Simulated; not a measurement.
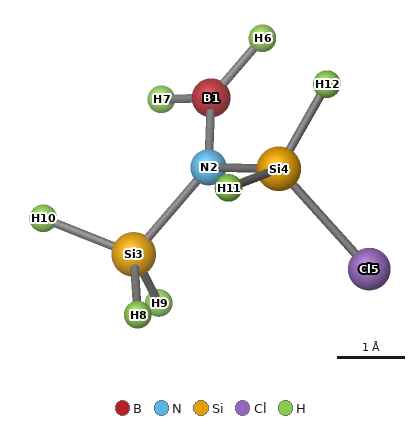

Fig. 1: The structure as given in the input (ball-and-stick view, seen at a tilt; atoms are numbered from 1 in the order of the input). Bond lengths as drawn: B–H 1.20 Å, B–N 1.41 Å, Cl–Si 2.06 Å, H–Si 1.48 Å and N–Si 1.73 to 1.76 Å.

## Molecular dynamics, with input and output: BSi2NH7Cl (part 1 of 2)

System: BSi2NH7Cl, SMILES BN([SiH3])[SiH2]Cl.
Method: RKS BLYP/6-31G*.

The geometry comes from this level: PBE0-D4/def2-TZVP. Figures and captions count atoms from 1; the log counts them from 0 in places.

The program's output:
```
Functional definition: BLYP
  name "BLYP"
  cite "Becke, Phys. Rev. A 38, 3098 (1988) doi:10.1103/PhysRevA.38.3098"
  cite "Lee, Yang & Parr, Phys. Rev. B 37, 785 (1988) doi:10.1103/PhysRevB.37.785"
  parameter beta = 0.0042
  parameter a = 0.04918
  parameter b = 0.132
  parameter c = 0.2533
  parameter d = 0.349
  exchange = b88_x(beta = beta)
  correlation = lyp_c(a = a, b = b, c = c, d = d)
1272 factors; their error is unknown
mean field evaluation 1: about -30549.4002 eV, gradient 6.4e1 eV
mean field evaluation 2: about -30517.4079 eV, gradient 1.2e2 eV
mean field evaluation 4: about -30557.7891 eV, gradient 7.6e0 eV
mean field evaluation 8: about -30557.8557 eV, gradient 2.1e-1 eV
mean field evaluation 16: about -30557.8557 eV, gradient 1.2e-5 eV
mean field -30557.85574607 eV, -1122.9804858097 hartree, gradient 1.2e-5 eV, S^2 0.000000; 0 other end points of the search recorded, 0 dependent functions left out
the calculation of the forces begins
reference -30557.85613278 eV, -1122.9805000209 hartree; 32, 32 occupied and 69, 69 virtual orbitals, 1272 factors
md step     0: t =     0.00 fs  T =   700.0 K  F+E_penalty+E_count = -30557.85574607 eV  E_kin = 0.904820 eV  conserved = -30556.95092608 eV  (27 SCF iters)
these checks for a lower state are left out or cut short: starts, cluster_reference, orbital_swaps, neighbouring_geometries, increment
1272 factors; their error is unknown
mean field -30557.78160866 eV, -1122.9777613100 hartree, gradient 2.4e-5 eV, S^2 0.000000; 0 other end points of the search recorded, 0 dependent functions left out
the calculation of the forces begins
reference -30557.78199455 eV, -1122.9777754912 hartree; 32, 32 occupied and 69, 69 virtual orbitals, 1272 factors
md step     1: t =     1.00 fs  T =   645.1 K  F+E_penalty+E_count = -30557.78160866 eV  E_kin = 0.833834 eV  conserved = -30556.94777637 eV  (29 SCF iters)
[... from here on the SCF iterations and repeated set-up lines of each step are left out, up to the last step ...]
md step     2: t =     2.00 fs  T =   537.2 K  F+E_penalty+E_count = -30557.63546155 eV  E_kin = 0.694398 eV  conserved = -30556.94107924 eV  (28 SCF iters)
md step     3: t =     3.00 fs  T =   446.6 K  F+E_penalty+E_count = -30557.51494051 eV  E_kin = 0.577305 eV  conserved = -30556.93769233 eV  (29 SCF iters)
md step     4: t =     4.00 fs  T =   410.5 K  F+E_penalty+E_count = -30557.47060458 eV  E_kin = 0.530630 eV  conserved = -30556.94010587 eV  (29 SCF iters)
md step     5: t =     5.00 fs  T =   408.4 K  F+E_penalty+E_count = -30557.47069530 eV  E_kin = 0.527864 eV  conserved = -30556.94307824 eV  (29 SCF iters)
md step     6: t =     6.00 fs  T =   407.1 K  F+E_penalty+E_count = -30557.46934965 eV  E_kin = 0.526204 eV  conserved = -30556.94355078 eV  (29 SCF iters)
md step     7: t =     7.00 fs  T =   396.1 K  F+E_penalty+E_count = -30557.45429186 eV  E_kin = 0.511999 eV  conserved = -30556.94289834 eV  (29 SCF iters)
md step     8: t =     8.00 fs  T =   379.6 K  F+E_penalty+E_count = -30557.43262130 eV  E_kin = 0.490698 eV  conserved = -30556.94276490 eV  (29 SCF iters)
md step     9: t =     9.00 fs  T =   360.2 K  F+E_penalty+E_count = -30557.40758878 eV  E_kin = 0.465586 eV  conserved = -30556.94311405 eV  (28 SCF iters)
md step    10: t =    10.00 fs  T =   338.2 K  F+E_penalty+E_count = -30557.37827103 eV  E_kin = 0.437094 eV  conserved = -30556.94258740 eV  (28 SCF iters)
md step    11: t =    11.00 fs  T =   323.5 K  F+E_penalty+E_count = -30557.35721360 eV  E_kin = 0.418219 eV  conserved = -30556.94073200 eV  (28 SCF iters)
md step    12: t =    12.00 fs  T =   336.2 K  F+E_penalty+E_count = -30557.37278822 eV  E_kin = 0.434573 eV  conserved = -30556.94032514 eV  (28 SCF iters)
md step    13: t =    13.00 fs  T =   378.3 K  F+E_penalty+E_count = -30557.42986652 eV  E_kin = 0.488964 eV  conserved = -30556.94346430 eV  (28 SCF iters)
md step    14: t =    14.00 fs  T =   419.7 K  F+E_penalty+E_count = -30557.48538319 eV  E_kin = 0.542473 eV  conserved = -30556.94602516 eV  (28 SCF iters)
md step    15: t =    15.00 fs  T =   435.5 K  F+E_penalty+E_count = -30557.50367378 eV  E_kin = 0.562919 eV  conserved = -30556.94450703 eV  (28 SCF iters)
md step    16: t =    16.00 fs  T =   435.7 K  F+E_penalty+E_count = -30557.50152320 eV  E_kin = 0.563215 eV  conserved = -30556.94275388 eV  (29 SCF iters)
md step    17: t =    17.00 fs  T =   435.3 K  F+E_penalty+E_count = -30557.50077479 eV  E_kin = 0.562688 eV  conserved = -30556.94326925 eV  (29 SCF iters)
md step    18: t =    18.00 fs  T =   431.0 K  F+E_penalty+E_count = -30557.49451936 eV  E_kin = 0.557144 eV  conserved = -30556.94333449 eV  (29 SCF iters)
md step    19: t =    19.00 fs  T =   421.2 K  F+E_penalty+E_count = -30557.47977695 eV  E_kin = 0.544472 eV  conserved = -30556.94207092 eV  (30 SCF iters)
md step    20: t =    20.00 fs  T =   417.0 K  F+E_penalty+E_count = -30557.47233783 eV  E_kin = 0.539068 eV  conserved = -30556.94087511 eV  (30 SCF iters)
md step    21: t =    21.00 fs  T =   430.8 K  F+E_penalty+E_count = -30557.48892758 eV  E_kin = 0.556838 eV  conserved = -30556.94058905 eV  (30 SCF iters)
md step    22: t =    22.00 fs  T =   465.2 K  F+E_penalty+E_count = -30557.53326242 eV  E_kin = 0.601342 eV  conserved = -30556.94141131 eV  (30 SCF iters)
md step    23: t =    23.00 fs  T =   509.9 K  F+E_penalty+E_count = -30557.59185612 eV  E_kin = 0.659059 eV  conserved = -30556.94341139 eV  (30 SCF iters)
md step    24: t =    24.00 fs  T =   541.3 K  F+E_penalty+E_count = -30557.63395464 eV  E_kin = 0.699735 eV  conserved = -30556.94608413 eV  (30 SCF iters)
md step    25: t =    25.00 fs  T =   531.6 K  F+E_penalty+E_count = -30557.62155098 eV  E_kin = 0.687182 eV  conserved = -30556.94754488 eV  (30 SCF iters)
md step    26: t =    26.00 fs  T =   470.6 K  F+E_penalty+E_count = -30557.53905934 eV  E_kin = 0.608274 eV  conserved = -30556.94522136 eV  (29 SCF iters)
md step    27: t =    27.00 fs  T =   389.6 K  F+E_penalty+E_count = -30557.42787519 eV  E_kin = 0.503660 eV  conserved = -30556.93977105 eV  (29 SCF iters)
md step    28: t =    28.00 fs  T =   348.0 K  F+E_penalty+E_count = -30557.37044671 eV  E_kin = 0.449848 eV  conserved = -30556.93715922 eV  (30 SCF iters)
md step    29: t =    29.00 fs  T =   372.0 K  F+E_penalty+E_count = -30557.40436239 eV  E_kin = 0.480867 eV  conserved = -30556.94108643 eV  (31 SCF iters)
these checks for a lower state are left out or cut short: starts, cluster_reference, orbital_swaps, neighbouring_geometries, increment
1272 factors; their error is unknown
mean field -30557.47241893 eV, -1122.9663987971 hartree, gradient 8.0e-6 eV, S^2 0.000000; 0 other end points of the search recorded, 0 dependent functions left out
the calculation of the forces begins
reference -30557.47281279 eV, -1122.9664132712 hartree; 32, 32 occupied and 69, 69 virtual orbitals, 1272 factors
1272 factors; their error is unknown
mean field evaluation 256: about -30557.5714 eV, gradient 5.2e-1 eV
mean field -30557.47241893 eV, -1122.9663987971 hartree, gradient 9.5e-6 eV, S^2 0.000000; 1 other end points of the search recorded, 0 dependent functions left out
the calculation of the forces begins
reference -30557.47281279 eV, -1122.9664132712 hartree; 32, 32 occupied and 69, 69 virtual orbitals, 1272 factors
md step    30: t =    30.00 fs  T =   421.4 K  F+E_penalty+E_count = -30557.47241893 eV  E_kin = 0.544709 eV  conserved = -30556.94648608 eV  (29 SCF iters)
```

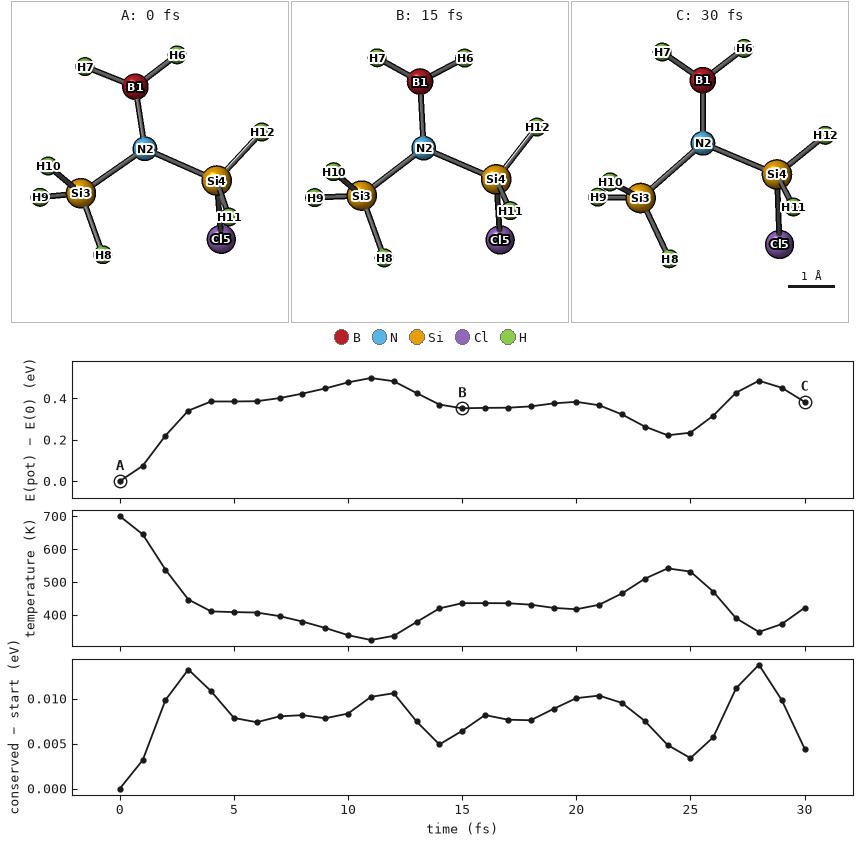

Fig. 2: Frames of the molecular dynamics (ball-and-stick, seen at a tilt) above the curves, on which the letters mark them. The trajectory kept here has 31 frames over 30 fs. The temperature starts at 700 K, ranges from 324 to 700 K and averages 441 K over the second half. The potential energy ends 0.383 eV above its first value. The conserved quantity stays within 0.014 eV. After an unweighted best fit of the last frame on the first, the root-mean-square displacement is 0.27 Å, and H7 has moved furthest (0.47 Å).

```
Total energy: -30557.47281279 eV, -1122.9664132712 hartree
Atom 0 at     1.067576     1.414568    -0.267354 Å, force     0.406873     0.838264    -0.310943 eV/Å
Atom 1 at     0.189685     0.363249    -0.005063 Å, force    -0.589662    -1.866060     0.112202 eV/Å
Atom 2 at     0.019437    -0.684693     1.542939 Å, force    -0.081379     1.017031    -0.937921 eV/Å
Atom 3 at    -0.526158    -0.322055    -1.474334 Å, force    -1.900329     0.333465     0.632142 eV/Å
Atom 4 at    -2.650888    -0.581337    -1.146792 Å, force     0.447558    -0.006741    -0.023902 eV/Å
Atom 5 at     1.083756     2.060847    -1.271168 Å, force    -0.350550    -0.194705    -0.530390 eV/Å
Atom 6 at     1.883880     1.758857     0.470211 Å, force     0.805485     0.245101     1.276814 eV/Å
Atom 7 at    -0.871972    -1.810799     1.171290 Å, force     0.128741    -0.190041    -0.039136 eV/Å
Atom 8 at    -0.702612     0.142854     2.535420 Å, force     0.031941     0.112859     0.210647 eV/Å
Atom 9 at     1.338577    -1.128834     2.058437 Å, force     0.132886    -0.032338    -0.023343 eV/Å
Atom 10 at    -0.078013    -1.668442    -1.770027 Å, force     0.494808    -0.674165    -0.081601 eV/Å
Atom 11 at    -0.565454     0.537386    -2.652706 Å, force     0.473628     0.417330    -0.284570 eV/Å
Dipole moment:     0.418734    -0.204001     0.170590 e Å
```

Trajectory as extended XYZ (Å, eV, eV/Å), 31 frames, from step=0 to step=30:
```
12
Properties=species:S:1:pos:R:3:forces:R:3 step=0 time_fs=0.0 energy=-30557.85575 temperature=700.0
B     0.8424    1.4526   -0.0975    0.2603   0.4925  -0.0280
N     0.1861    0.2031   -0.0457    0.1070   0.0714  -0.0150
Si    0.1280   -0.6260    1.5077    0.0004  -0.2729   0.5208
Si   -0.5833   -0.4635   -1.4499    0.2757  -0.1968  -0.5519
Cl   -2.6227   -0.4626   -1.1960   -0.8571  -0.0092   0.0317
H     0.8806    2.0738   -1.1206    0.0189   0.0882  -0.0895
H     1.3626    1.8792    0.8973    0.0643   0.0706   0.0790
H    -0.5044   -1.9509    1.2845   -0.0591  -0.1644   0.0248
H    -0.6775    0.1537    2.4770   -0.0977   0.0727   0.1511
H     1.5046   -0.8038    2.0274    0.1623  -0.0434   0.0931
H    -0.1846   -1.8773   -1.6254    0.0692  -0.1918  -0.0525
H    -0.2550    0.3665   -2.6249    0.0558   0.0830  -0.1636
12
Properties=species:S:1:pos:R:3:forces:R:3 step=1 time_fs=1.0 energy=-30557.78161 temperature=645.1
B     0.8484    1.4455   -0.1011   -0.0463   0.4642  -0.9387
N     0.1869    0.2071   -0.0442   -0.0935  -0.1699   0.0485
Si    0.1216   -0.6259    1.5061    0.2612  -0.5706   0.2221
Si   -0.5912   -0.4566   -1.4466    0.9159  -0.8851  -0.7500
Cl   -2.6158   -0.4664   -1.1948   -1.0834  -0.0104   0.0424
H     0.8765    2.0778   -1.1163   -0.0236   0.0447  -0.2003
H     1.3793    1.8793    0.8319    0.5289   0.3653   1.0653
H    -0.5051   -1.9552    1.2842   -0.0828  -0.1240   0.0160
H    -0.6537    0.1369    2.4763   -0.3809   0.3313   0.4385
H     1.4955   -0.8128    2.0152    0.2630  -0.0510   0.1314
H    -0.1544   -1.9109   -1.6350   -0.2099   0.5835   0.0530
H    -0.2280    0.3820   -2.6111   -0.0487   0.0221  -0.1281
12
Properties=species:S:1:pos:R:3:forces:R:3 step=2 time_fs=2.0 energy=-30557.63546 temperature=537.2
B     0.8543    1.4387   -0.1055   -0.3128   0.4666  -1.6695
N     0.1875    0.2109   -0.0428   -0.2804  -0.3867   0.1183
Si    0.1153   -0.6259    1.5046    0.5015  -0.8369  -0.0053
Si   -0.5988   -0.4500   -1.4436    1.5093  -1.3189  -0.9427
Cl   -2.6093   -0.4701   -1.1936   -1.3172  -0.0128   0.0546
H     0.8722    2.0821   -1.1139   -0.0688  -0.0075  -0.2843
H     1.4010    1.8829    0.7767    0.9449   0.6117   1.8410
H    -0.5066   -1.9607    1.2842   -0.0972  -0.0626   0.0094
H    -0.6336    0.1233    2.4798   -0.6018   0.5352   0.6678
H     1.4890   -0.8224    2.0042    0.3144  -0.0537   0.1501
H    -0.1262   -1.9389   -1.6441   -0.4324   1.1194   0.1343
H    -0.2015    0.3978   -2.5984   -0.1596  -0.0539  -0.0737
12
Properties=species:S:1:pos:R:3:forces:R:3 step=3 time_fs=3.0 energy=-30557.51494 temperature=446.6
B     0.8599    1.4324   -0.1115   -0.2925   0.6864  -1.8527
N     0.1880    0.2145   -0.0412   -0.4460  -0.5690   0.1864
Si    0.1091   -0.6262    1.5030    0.6759  -1.0037  -0.0732
Si   -0.6058   -0.4438   -1.4410    2.0327  -1.5375  -1.1130
Cl   -2.6031   -0.4739   -1.1923   -1.5536  -0.0162   0.0682
H     0.8672    2.0864   -1.1143   -0.1089  -0.0633  -0.3327
H     1.4318    1.8923    0.7391    1.0553   0.6137   2.0374
H    -0.5090   -1.9668    1.2842   -0.1052   0.0107   0.0036
H    -0.6192    0.1148    2.4897   -0.7018   0.6234   0.7566
H     1.4854   -0.8324    1.9947    0.3050  -0.0487   0.1472
H    -0.1022   -1.9561   -1.6519   -0.5913   1.4345   0.1899
H    -0.1765    0.4130   -2.5865   -0.2695  -0.1304  -0.0177
12
Properties=species:S:1:pos:R:3:forces:R:3 step=4 time_fs=4.0 energy=-30557.47060 temperature=410.5
B     0.8652    1.4266   -0.1191    0.1062   1.1746  -1.4418
N     0.1881    0.2178   -0.0395   -0.5804  -0.7030   0.2453
Si    0.1032   -0.6269    1.5015    0.7609  -1.0338   0.0621
Si   -0.6122   -0.4381   -1.4387    2.4740  -1.5989  -1.2471
Cl   -2.5973   -0.4776   -1.1910   -1.7861  -0.0204   0.0826
H     0.8612    2.0901   -1.1178   -0.1352  -0.1181  -0.3378
H     1.4727    1.9076    0.7210    0.7532   0.3055   1.6074
H    -0.5125   -1.9727    1.2842   -0.1105   0.0851  -0.0028
H    -0.6116    0.1124    2.5068   -0.6585   0.5685   0.6605
H     1.4848   -0.8430    1.9866    0.2375  -0.0352   0.1258
H    -0.0838   -1.9597   -1.6578   -0.6913   1.5691   0.2219
H    -0.1541    0.4270   -2.5747   -0.3698  -0.1934   0.0238
12
Properties=species:S:1:pos:R:3:forces:R:3 step=5 time_fs=5.0 energy=-30557.47069 temperature=408.4
B     0.8707    1.4219   -0.1280    0.6983   1.7533  -0.7520
N     0.1879    0.2205   -0.0376   -0.6681  -0.7659   0.2895
Si    0.0976   -0.6279    1.4999    0.7701  -0.9399   0.3696
Si   -0.6177   -0.4331   -1.4368    2.8222  -1.5416  -1.3319
Cl   -2.5920   -0.4814   -1.1897   -2.0075  -0.0254   0.0970
H     0.8539    2.0927   -1.1245   -0.1408  -0.1672  -0.2992
H     1.5207    1.9258    0.7183    0.2033  -0.1613   0.8695
H    -0.5170   -1.9779    1.2842   -0.1160   0.1499  -0.0101
H    -0.6103    0.1153    2.5303   -0.5003   0.3947   0.4036
H     1.4864   -0.8538    1.9796    0.1275  -0.0146   0.0932
H    -0.0720   -1.9482   -1.6617   -0.7358   1.5502   0.2318
H    -0.1352    0.4392   -2.5627   -0.4529  -0.2322   0.0390
12
Properties=species:S:1:pos:R:3:forces:R:3 step=6 time_fs=6.0 energy=-30557.46935 temperature=407.1
B     0.8767    1.4188   -0.1375    1.2235   2.1942  -0.1082
N     0.1872    0.2227   -0.0356   -0.6938  -0.7352   0.3148
Si    0.0922   -0.6293    1.4985    0.7395  -0.7700   0.7625
Si   -0.6223   -0.4285   -1.4354    3.0624  -1.3728  -1.3545
Cl   -2.5872   -0.4852   -1.1884   -2.2109  -0.0311   0.1103
H     0.8452    2.0936   -1.1342   -0.1236  -0.2051  -0.2273
H     1.5708    1.9425    0.7239   -0.3515  -0.5877   0.1615
H    -0.5226   -1.9816    1.2841   -0.1237   0.1966  -0.0184
H    -0.6137    0.1220    2.5576   -0.2864   0.1612   0.0626
H     1.4893   -0.8648    1.9736   -0.0017   0.0099   0.0582
H    -0.0673   -1.9219   -1.6633   -0.7212   1.3800   0.2178
H    -0.1206    0.4491   -2.5503   -0.5127  -0.2398   0.0207
12
Properties=species:S:1:pos:R:3:forces:R:3 step=7 time_fs=7.0 energy=-30557.45429 temperature=396.1
B     0.8839    1.4177   -0.1472    1.5395   2.3797   0.3585
N     0.1860    0.2244   -0.0333   -0.6498  -0.6015   0.3179
Si    0.0871   -0.6309    1.4973    0.7018  -0.5756   1.1461
Si   -0.6257   -0.4244   -1.4345    3.1738  -1.0703  -1.3027
Cl   -2.5831   -0.4890   -1.1871   -2.3896  -0.0375   0.1216
H     0.8354    2.0926   -1.1460   -0.0865  -0.2254  -0.1405
H     1.6175    1.9536    0.7311   -0.7744  -0.8746  -0.3658
H    -0.5294   -1.9835    1.2839   -0.1346   0.2198  -0.0270
H    -0.6199    0.1303    2.5855   -0.0744  -0.0713  -0.2786
H     1.4922   -0.8757    1.9681   -0.1256   0.0339   0.0290
H    -0.0694   -1.8824   -1.6629   -0.6350   1.0359   0.1745
H    -0.1110    0.4567   -2.5377   -0.5451  -0.2132  -0.0330
12
Properties=species:S:1:pos:R:3:forces:R:3 step=8 time_fs=8.0 energy=-30557.43262 temperature=379.6
B     0.8924    1.4186   -0.1565    1.6241   2.3014   0.6523
N     0.1844    0.2257   -0.0308   -0.5401  -0.3741   0.2967
Si    0.0822   -0.6327    1.4965    0.6722  -0.3916   1.4527
Si   -0.6282   -0.4207   -1.4340    3.1327  -0.5931  -1.1668
Cl   -2.5796   -0.4928   -1.1857   -2.5380  -0.0446   0.1303
H     0.8247    2.0895   -1.1591   -0.0350  -0.2236  -0.0571
H     1.6568    1.9562    0.7348   -1.0354  -1.0119  -0.6980
H    -0.5375   -1.9832    1.2834   -0.1486   0.2182  -0.0354
H    -0.6268    0.1379    2.6108    0.0995  -0.2624  -0.5608
H     1.4938   -0.8863    1.9629   -0.2241   0.0532   0.0112
H    -0.0777   -1.8329   -1.6607   -0.4587   0.4820   0.0939
H    -0.1066    0.4623   -2.5255   -0.5487  -0.1535  -0.1190
12
Properties=species:S:1:pos:R:3:forces:R:3 step=9 time_fs=9.0 energy=-30557.40759 temperature=360.2
B     0.9024    1.4216   -0.1653    1.5055   2.0006   0.8079
N     0.1824    0.2267   -0.0281   -0.3780  -0.0788   0.2513
Si    0.0775   -0.6347    1.4963    0.6507  -0.2359   1.6484
Si   -0.6295   -0.4171   -1.4339    2.9263   0.0857  -0.9462
Cl   -2.5768   -0.4966   -1.1843   -2.6517  -0.0523   0.1362
H     0.8137    2.0842   -1.1728    0.0249  -0.1987   0.0108
H     1.6861    1.9492    0.7318   -1.1445  -1.0203  -0.8599
H    -0.5470   -1.9809    1.2825   -0.1642   0.1942  -0.0429
H    -0.6328    0.1430    2.6307    0.2200  -0.3934  -0.7553
H     1.4933   -0.8964    1.9578   -0.2832   0.0646   0.0079
H    -0.0903   -1.7788   -1.6577   -0.1803  -0.2987  -0.0293
H    -0.1074    0.4665   -2.5144   -0.5254  -0.0669  -0.2290
12
Properties=species:S:1:pos:R:3:forces:R:3 step=10 time_fs=10.0 energy=-30557.37827 temperature=338.2
B     0.9137    1.4264   -0.1733    1.2125   1.5277   0.8385
N     0.1801    0.2277   -0.0252   -0.1838   0.2494   0.1840
Si    0.0731   -0.6367    1.4966    0.6314  -0.1177   1.7224
Si   -0.6298   -0.4136   -1.4341    2.5821   0.9116  -0.6610
Cl   -2.5747   -0.5004   -1.1828   -2.7274  -0.0604   0.1392
H     0.8029    2.0770   -1.1864    0.0883  -0.1533   0.0587
H     1.7046    1.9325    0.7205   -1.1073  -0.9163  -0.8643
H    -0.5581   -1.9767    1.2812   -0.1791   0.1534  -0.0489
H    -0.6366    0.1443    2.6434    0.2839  -0.4588  -0.8535
H     1.4901   -0.9059    1.9528   -0.2960   0.0658   0.0197
H    -0.1047   -1.7276   -1.6550    0.1763  -1.2356  -0.1863
H    -0.1133    0.4699   -2.5054   -0.4809   0.0341  -0.3485
```

Time and hardware: a run of the calculation behind this (12 atoms in its input) took 34 s of wall time on 4 threads of Arm Neoverse V2. Launch command: `dft run in.yaml --threads 4 --pin off --events-out ev --progress --plain --max-ram 10444MiB`. The host was shared with other jobs. The program was a development build.
